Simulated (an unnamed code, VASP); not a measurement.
# FeGe in two plane-wave programs

Aim: how closely do two programs agree when they are given the same cell, functional and k mesh?

Main program and level: unnamed code; plane waves, with VASP 6.6.1 beside it; zone-centre phonons at PBEsol, DFT+U.

### 1. Set-up

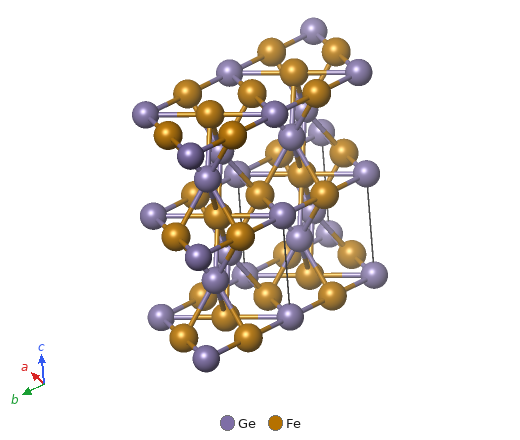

The cell as given, from a free direction (germanium purple, iron orange). 1×2×2 cells are drawn. Some periodic images of atoms are drawn too.

### 2. VASP: zone-centre phonons, PBEsol, DFT+U

Second derivatives magnify differences that forces hide, and they need a tight electronic threshold.

Lines of VASP's logs that name or quote its potential files are left out.

INCAR reads:

```
SYSTEM = FeGe
PREC = Accurate
ENCUT = 450
EDIFF = 1E-08
NELM = 100
ISMEAR = 1
SIGMA = 0.15
LREAL = .FALSE.
ALGO = Normal
GGA = PS
NBANDS = 43
ISPIN = 2
MAGMOM = 0 0 0 3 3 3
LDAU = .TRUE.
LDAUTYPE = 2
LDAUL = -1 2
LDAUU = 0 5.3
LDAUJ = 0 0
LDAUPRINT = 1
LASPH = .TRUE.
LMAXMIX = 4
LORBIT = 11
LWAVE = .FALSE.
LCHARG = .FALSE.
KPAR = 4
IBRION = 6
NFREE = 2
POTIM = 0.015
NSW = 1
ISIF = 2
```

POSCAR reads:

```
FeGe
1.0
    5.1041580474      0.0000000000      0.0000000000
   -2.5520790238      4.4203305340      0.0000000000
    0.0000000000      0.0000000000      4.2300933177
Ge Fe
3 3
Direct
    0.6666666667      0.3333333333      0.5000000000
    0.3333333333      0.6666666667      0.5000000000
    0.0000000000      0.0000000000      0.0000000000
    0.0000000000      0.5000000000      0.0000000000
    0.5000000000      0.5000000000      0.0000000000
    0.5000000000      0.0000000000      0.0000000000
```

KPOINTS reads:

```
Automatic mesh
0
Gamma
8 8 10
0 0 0
```

The projector-augmented-wave data sets are Ge_d and Fe (PBE family, release 64).

The run is started by

```
> mpirun -np 4 vasp_std
```

Numbers of over 12 decimals in the logs are rounded to 6 here.

What it wrote:

```text
[banner, memory and clock lines left out]
running    4 mpi-ranks, on    1 nodes
 distrk:  each k-point on    1 cores,    4 groups
 distr:  one band on    1 cores,    1 groups

 POSCAR found type information on POSCAR GeFe
 POSCAR found :  2 types and       6 ions
|                                                                             |
|               ----> ADVICE to this user running VASP <----                  |
|                                                                             |
|     You enforced a specific xc type in the INCAR file but a different       |
|     [... a line on the potential file left out ...]
|     I HOPE YOU KNOW WHAT YOU ARE DOING!                                     |
|                                                                             |

 LDA part: xc-table for (Slater+PW92), standard interpolation
 POSCAR, INCAR and KPOINTS ok, starting setup
 FFT: planning ... GRIDC
 FFT: planning ... GRID_SOFT
 FFT: planning ... GRID
 WAVECAR not read
 entering main loop
       N       E                     dE             d eps       ncg     rms          rms(c)
DAV:   1     0.631075970631E+03    0.63108E+03   -0.27001E+04 11859   0.348E+03
DAV:   2     0.911788952193E+02   -0.53990E+03   -0.51542E+03 10320   0.774E+02
DAV:   3    -0.240119706577E+02   -0.11519E+03   -0.11040E+03 10405   0.229E+02
DAV:   4    -0.319519803654E+02   -0.79400E+01   -0.77868E+01 12358   0.692E+01
DAV:   5    -0.321519470041E+02   -0.19997E+00   -0.19928E+00 12087   0.116E+01    0.236E+01
DAV:   6    -0.322908421076E+02   -0.13890E+00   -0.51817E+01 12095   0.713E+01    0.220E+01
DAV:   7    -0.300532410211E+02    0.22376E+01   -0.12356E+01 11457   0.425E+01    0.902E+00
DAV:   8    -0.303123522702E+02   -0.25911E+00   -0.13457E+00 12463   0.635E+00    0.461E+00
DAV:   9    -0.304533714726E+02   -0.14102E+00   -0.57086E-01 14913   0.554E+00    0.164E+00
DAV:  10    -0.305415173861E+02   -0.88146E-01   -0.14148E-01 12617   0.225E+00    0.115E+00
DAV:  11    -0.306243011554E+02   -0.82784E-01   -0.19789E-01 12946   0.264E+00    0.625E-01
DAV:  12    -0.306479122783E+02   -0.23611E-01   -0.32174E-02 13025   0.133E+00    0.368E-01
DAV:  13    -0.306571376713E+02   -0.92254E-02   -0.19316E-02 12599   0.705E-01    0.164E-01
DAV:  14    -0.306580215157E+02   -0.88384E-03   -0.28694E-03 11487   0.377E-01    0.113E-01
[...]
DAV:  18    -0.306586437030E+02   -0.61650E-05   -0.13516E-05 12229   0.240E-02    0.682E-03
DAV:  19    -0.306586469930E+02   -0.32899E-05   -0.67627E-06 13192   0.165E-02    0.416E-03
DAV:  20    -0.306586472271E+02   -0.23412E-06   -0.12194E-06 10594   0.741E-03    0.177E-03
DAV:  21    -0.306586472962E+02   -0.69076E-07   -0.29473E-07 10655   0.364E-03    0.956E-04
DAV:  22    -0.306586472969E+02   -0.75306E-09   -0.11633E-07 10359   0.211E-03    0.419E-04
DAV:  23    -0.306586472664E+02    0.30477E-07   -0.23440E-08  7339   0.940E-04    0.204E-04
DAV:  24    -0.306586472478E+02    0.18683E-07   -0.37839E-09  5980   0.385E-04    0.886E-05
DAV:  25    -0.306586472381E+02    0.96443E-08   -0.93567E-10  5322   0.187E-04
   1 F= -.30658647E+02 E0= -.30659499E+02  d E =0.255626E-02  mag=     8.5795
[... from here on, the cycles between the ionic steps are left out ...]
   2 F= -.30658279E+02 E0= -.30659130E+02  d E =0.255305E-02  mag=     8.5794
   6 F= -.30657520E+02 E0= -.30658374E+02  d E =0.256424E-02  mag=     8.5795
   7 F= -.30657520E+02 E0= -.30658374E+02  d E =0.256423E-02  mag=     8.5794
   8 F= -.30658492E+02 E0= -.30659343E+02  d E =0.255263E-02  mag=     8.5795
   9 F= -.30658492E+02 E0= -.30659343E+02  d E =0.255269E-02  mag=     8.5795
  10 F= -.30657483E+02 E0= -.30658336E+02  d E =0.255951E-02  mag=     8.5795
  11 F= -.30657483E+02 E0= -.30658336E+02  d E =0.255960E-02  mag=     8.5795
  12 F= -.30657835E+02 E0= -.30658688E+02  d E =0.256116E-02  mag=     8.5795
 Finite differences progress:
  Degree of freedom:   6/  6
  Displacement:        1/  2
  Total:              11/ 12
 bond charge predicted
       N       E                     dE             d eps       ncg     rms          rms(c)
DAV:   1    -0.306276770706E+02    0.30157E-01   -0.26669E+00 23015   0.526E+00    0.143E+00
DAV:   2    -0.306531805634E+02   -0.25503E-01   -0.36042E-02 25507   0.115E+00    0.706E-01
DAV:   3    -0.306578341917E+02   -0.46536E-02   -0.38999E-03 28388   0.706E-01    0.212E-01
DAV:   4    -0.306578196436E+02    0.14548E-04   -0.71757E-04 27804   0.504E-01    0.155E-01
DAV:   5    -0.306578194866E+02    0.15695E-06   -0.33226E-04 33983   0.241E-01    0.430E-02
DAV:   6    -0.306578347171E+02   -0.15230E-04   -0.50426E-05 25149   0.462E-02    0.115E-02
DAV:   7    -0.306578347305E+02   -0.13413E-07   -0.43857E-06 25065   0.295E-02    0.588E-03
DAV:   8    -0.306578345522E+02    0.17823E-06   -0.12349E-06 28561   0.157E-02    0.356E-03
DAV:   9    -0.306578345437E+02    0.85220E-08   -0.49948E-07 27224   0.931E-03    0.827E-04
DAV:  10    -0.306578345517E+02   -0.79945E-08   -0.60437E-08 20894   0.191E-03
  13 F= -.30657835E+02 E0= -.30658688E+02  d E =0.256102E-02  mag=     8.5795
 Finite differences progress:
  Degree of freedom:   6/  6
  Displacement:        2/  2
  Total:              12/ 12
```

From OUTCAR (step 2):

```text
ion  position               nearest neighbor table
   1  0.667  0.333  0.500-   4 2.58   4 2.58   6 2.58   6 2.58   5 2.58   5 2.58
   2  0.333  0.667  0.500-   4 2.58   4 2.58   6 2.58   6 2.58   5 2.58   5 2.58
   3  0.000  0.000  0.000-   5 2.55   5 2.55   6 2.55   6 2.55   4 2.55   4 2.55
   4  0.000  0.500  0.000-   6 2.55   6 2.55   5 2.55   5 2.55   3 2.55   3 2.55   2 2.58   2 2.58
                             1 2.58   1 2.58
   5  0.500  0.500  0.000-   3 2.55   3 2.55   4 2.55   4 2.55   6 2.55   6 2.55   2 2.58   2 2.58
                             1 2.58   1 2.58
   6  0.500  0.000  0.000-   4 2.55   4 2.55   3 2.55   3 2.55   5 2.55   5 2.55   2 2.58   2 2.58
                             1 2.58   1 2.58

  LATTYP: Found a hexagonal cell.
 ALAT       =     5.1041580474
 C/A-ratio  =     0.8287543760

 Subroutine GETGRP returns: Found 24 space group operations
 (whereof 24 operations were pure point group operations)

The static configuration has the point symmetry D_6h.

 Found     60 irreducible k-points:

   k-points           NKPTS =     60   k-points in BZ     NKDIM =     60   number of bands    NBANDS=     43

   dimension x,y,z NGX =    36 NGY =   36 NGZ =   30
   dimension x,y,z NGXF=    72 NGYF=   72 NGZF=   60

   ENCUT  =  450.0 eV  33.07 Ry    5.75 a.u.   8.83  8.83  7.32*2*pi/ulx,y,z

   NELECT =      66.0000    total number of electrons

 k-points in reciprocal lattice and weights: Automatic mesh
   0.00000000  0.00000000  0.00000000       0.002
   0.12500000  0.00000000  0.00000000       0.009
   0.25000000  0.00000000  0.00000000       0.009
   0.37500000  0.00000000  0.00000000       0.009
   0.50000000  0.00000000  0.00000000       0.005
   0.12500000  0.12500000  0.00000000       0.009
   0.25000000  0.12500000  0.00000000       0.019
   0.37500000  0.12500000  0.00000000       0.019
   0.25000000  0.25000000  0.00000000       0.009
[...]
0.25000000  0.25000000  0.50000000       0.009
   0.37500000  0.25000000  0.50000000       0.009

atom =   4  type =  2  l = 2

 onsite density matrix

spin component  1

  0.9419  0.0000 -0.0042  0.0000  0.0005
  0.0000  0.9442 -0.0000 -0.0024 -0.0000
 -0.0042 -0.0000  0.9270 -0.0000 -0.0024
  0.0000 -0.0024 -0.0000  0.9415  0.0000
  0.0005 -0.0000 -0.0024  0.0000  0.9413

spin component  2

  0.2847 -0.0000 -0.0778 -0.0000 -0.1603
 -0.0000  0.0887  0.0000  0.0186  0.0000
 -0.0778  0.0000  0.6998  0.0000 -0.0449
 -0.0000  0.0186  0.0000  0.1102 -0.0000
 -0.1603  0.0000 -0.0449 -0.0000  0.4698

 occupancies and eigenvectors

[...]
total drift:                               -0.000002      0.000001      0.000372

  FREE ENERGIE OF THE ION-ELECTRON SYSTEM (eV)
  ---------------------------------------------------
  free  energy   TOTEN  =       -30.6578345517 eV

  energy  without entropy=      -30.6603955724  energy(sigma->0) =      -30.65868823

 Eigenvectors and eigenvalues of the dynamical matrix
 ----------------------------------------------------

   1 f  =    8.927260 THz    56.091630 2PiTHz  297.781345 cm-1    36.920165 meV
             X         Y         Z           dx          dy          dz
      2.552079  1.473444  2.115047    -0.005969    0.007339   -0.000000
     -0.000000  2.946887  2.115047    -0.005969    0.007339    0.000000
      0.000000  0.000000  0.000000     0.320440   -0.394025   -0.000000
     -1.276040  2.210165  0.000000    -0.281403    0.574939    0.000000
      1.276040  2.210165  0.000000     0.338703    0.070639   -0.000000
      2.552079  0.000000  0.000000    -0.408086   -0.214239   -0.000000

   2 f  =    8.927260 THz    56.091630 2PiTHz  297.781345 cm-1    36.920165 meV
             X         Y         Z           dx          dy          dz
      2.552079  1.473444  2.115047    -0.007339   -0.005969    0.000000
     -0.000000  2.946887  2.115047    -0.007339   -0.005969    0.000000
      0.000000  0.000000  0.000000     0.394025    0.320440   -0.000000
     -1.276040  2.210165  0.000000     0.287379    0.047546   -0.000000
      1.276040  2.210165  0.000000    -0.216920   -0.572560    0.000000
      2.552079  0.000000  0.000000    -0.501798    0.174229   -0.000000

   3 f  =    8.626703 THz    54.203171 2PiTHz  287.755825 cm-1    35.677159 meV
             X         Y         Z           dx          dy          dz
      2.552079  1.473444  2.115047     0.000000    0.000000    0.000000
     -0.000000  2.946887  2.115047     0.000000    0.000000    0.000000
      0.000000  0.000000  0.000000    -0.000000   -0.000000   -0.000000
     -1.276040  2.210165  0.000000    -0.500000   -0.288675   -0.000000
      1.276040  2.210165  0.000000     0.500000   -0.288675    0.000000
      2.552079  0.000000  0.000000     0.000000    0.577350   -0.000000

   4 f  =    8.558489 THz    53.774572 2PiTHz  285.480461 cm-1    35.395050 meV
             X         Y         Z           dx          dy          dz
      2.552079  1.473444  2.115047     0.000000   -0.000000    0.524525
     -0.000000  2.946887  2.115047     0.000000   -0.000000    0.524525
      0.000000  0.000000  0.000000    -0.000000   -0.000000   -0.029642
     -1.276040  2.210165  0.000000     0.000000    0.000000   -0.386811
      1.276040  2.210165  0.000000    -0.000000    0.000000   -0.386811
      2.552079  0.000000  0.000000     0.000000   -0.000000   -0.386811

   5 f  =    6.673384 THz    41.930106 2PiTHz  222.600115 cm-1    27.598884 meV
             X         Y         Z           dx          dy          dz
      2.552079  1.473444  2.115047     0.000000   -0.000000    0.000000
     -0.000000  2.946887  2.115047     0.000000   -0.000000   -0.000000
      0.000000  0.000000  0.000000     0.000000   -0.000000   -0.000000
     -1.276040  2.210165  0.000000     0.288675   -0.500000   -0.000000
      1.276040  2.210165  0.000000     0.288675    0.500000    0.000000
      2.552079  0.000000  0.000000    -0.577350    0.000000    0.000000

   6 f  =    5.558329 THz    34.924013 2PiTHz  185.405906 cm-1    22.987392 meV
             X         Y         Z           dx          dy          dz
      2.552079  1.473444  2.115047     0.067487   -0.082986    0.000000
     -0.000000  2.946887  2.115047     0.067487   -0.082986   -0.000000
      0.000000  0.000000  0.000000     0.374945   -0.461054   -0.000000
     -1.276040  2.210165  0.000000    -0.071603   -0.080133    0.000000
      1.276040  2.210165  0.000000    -0.527206    0.290379   -0.000000
      2.552079  0.000000  0.000000     0.021468    0.499687   -0.000000

   7 f  =    5.558329 THz    34.924013 2PiTHz  185.405906 cm-1    22.987392 meV
             X         Y         Z           dx          dy          dz
      2.552079  1.473444  2.115047     0.082986    0.067487   -0.000000
     -0.000000  2.946887  2.115047     0.082986    0.067487    0.000000
      0.000000  0.000000  0.000000     0.461054    0.374945   -0.000000
     -1.276040  2.210165  0.000000    -0.553422   -0.313291   -0.000000
      1.276040  2.210165  0.000000    -0.182910    0.142312    0.000000
      2.552079  0.000000  0.000000     0.026399   -0.406362    0.000000

   8 f  =    5.532627 THz    34.762523 2PiTHz  184.548584 cm-1    22.881098 meV
             X         Y         Z           dx          dy          dz
      2.552079  1.473444  2.115047     0.000000   -0.000000    0.000000
     -0.000000  2.946887  2.115047     0.000000   -0.000000    0.000000
      0.000000  0.000000  0.000000     0.000000   -0.000000   -0.000000
     -1.276040  2.210165  0.000000     0.000000    0.000000   -0.410111
      1.276040  2.210165  0.000000    -0.000000    0.000000   -0.406383
      2.552079  0.000000  0.000000     0.000000    0.000000    0.816494

   9 f  =    5.532627 THz    34.762523 2PiTHz  184.548584 cm-1    22.881098 meV
             X         Y         Z           dx          dy          dz
      2.552079  1.473444  2.115047    -0.000000   -0.000000   -0.000000
     -0.000000  2.946887  2.115047    -0.000000   -0.000000    0.000000
      0.000000  0.000000  0.000000    -0.000000   -0.000000    0.000000
     -1.276040  2.210165  0.000000     0.000000    0.000000   -0.706028
      1.276040  2.210165  0.000000     0.000000   -0.000000    0.708180
      2.552079  0.000000  0.000000    -0.000000    0.000000   -0.002152

  10 f  =    5.185594 THz    32.582049 2PiTHz  172.972803 cm-1    21.445885 meV
             X         Y         Z           dx          dy          dz
      2.552079  1.473444  2.115047    -0.000000   -0.000000   -0.707107
     -0.000000  2.946887  2.115047     0.000000   -0.000000    0.707107
      0.000000  0.000000  0.000000    -0.000000   -0.000000    0.000000
     -1.276040  2.210165  0.000000     0.000000    0.000000    0.000000
      1.276040  2.210165  0.000000    -0.000000    0.000000   -0.000000
      2.552079  0.000000  0.000000    -0.000000    0.000000    0.000000

  11 f  =    3.881927 THz    24.390867 2PiTHz  129.487150 cm-1    16.054353 meV
             X         Y         Z           dx          dy          dz
      2.552079  1.473444  2.115047     0.446138   -0.548599   -0.000000
     -0.000000  2.946887  2.115047    -0.446138    0.548599    0.000000
      0.000000  0.000000  0.000000     0.000000    0.000000    0.000000
     -1.276040  2.210165  0.000000    -0.000000    0.000000    0.000000
      1.276040  2.210165  0.000000     0.000000    0.000000   -0.000000
      2.552079  0.000000  0.000000     0.000000    0.000000    0.000000

  12 f  =    3.881927 THz    24.390867 2PiTHz  129.487150 cm-1    16.054353 meV
             X         Y         Z           dx          dy          dz
      2.552079  1.473444  2.115047     0.548599    0.446138   -0.000000
     -0.000000  2.946887  2.115047    -0.548599   -0.446138    0.000000
      0.000000  0.000000  0.000000     0.000000    0.000000    0.000000
     -1.276040  2.210165  0.000000    -0.000000   -0.000000   -0.000000
      1.276040  2.210165  0.000000    -0.000000    0.000000    0.000000
      2.552079  0.000000  0.000000     0.000000   -0.000000    0.000000

  13 f  =    3.251276 THz    20.428371 2PiTHz  108.450901 cm-1    13.446192 meV
             X         Y         Z           dx          dy          dz
      2.552079  1.473444  2.115047     0.347156   -0.426885   -0.000000
     -0.000000  2.946887  2.115047     0.347156   -0.426885   -0.000000
      0.000000  0.000000  0.000000    -0.282163    0.346965    0.000000
     -1.276040  2.210165  0.000000    -0.180045    0.257954    0.000000
      1.276040  2.210165  0.000000    -0.081004    0.177411   -0.000000
      2.552079  0.000000  0.000000    -0.200277    0.131910   -0.000000
    [... 42 further lines ...]
     -1.276040  2.210165  0.000000     0.162279   -0.346525    0.000000
      1.276040  2.210165  0.000000     0.162561   -0.346657    0.000000
      2.552079  0.000000  0.000000     0.162306   -0.346835    0.000000

 ELASTIC MODULI CONTR FROM IONIC RELAXATION (kBar)
 Direction    XX          YY          ZZ          XY          YZ          ZX
 --------------------------------------------------------------------------------
 XX         -36.3203     36.3203      0.0000      0.0000      0.0000      0.0000
 YY          36.3203    -36.3203      0.0000      0.0000      0.0000     -0.0000
 ZZ           0.0000      0.0000      0.0000      0.0000      0.0000      0.0000
 XY           0.0000      0.0000      0.0000    -36.3203      0.0000     -0.0000
 YZ           0.0000      0.0000      0.0000      0.0000      0.0000      0.0000
 ZX           0.0000     -0.0000      0.0000     -0.0000      0.0000     -0.0000
 --------------------------------------------------------------------------------

 total charge
# of ion       s       p       d       tot
------------------------------------------
    1        1.170   1.120  10.036  12.325
    2        1.170   1.120  10.036  12.325
    3        1.176   1.145  10.018  12.339
    4        0.416   0.510   6.320   7.247
    5        0.416   0.510   6.320   7.247
    6        0.416   0.510   6.320   7.247
--------------------------------------------------
tot          4.765   4.915  49.050  58.730

 magnetization (x)
# of ion       s       p       d       tot
------------------------------------------
    1        0.012  -0.066  -0.002  -0.056
    2        0.012  -0.066  -0.002  -0.056
    3        0.014  -0.185   0.001  -0.170
    4        0.011  -0.006   3.040   3.045
    5        0.011  -0.006   3.040   3.045
    6        0.011  -0.006   3.040   3.045
--------------------------------------------------
tot          0.069  -0.334   9.117   8.852
```

(Part 1 of 2 ends here.)

[Lines on the potential files, build, host, timing and source positions are cut from VASP's logs without a mark.]

[Logs are printed without paths, hosts, clocks, repeated set-up lines and the standing remarks that a program may print on its own settings, such as how far it seeks lower states.]

[Hosts, paths, dates, database ids (printed as entryN), source tags and the programs' standing remarks are cut or masked in the printed files.]
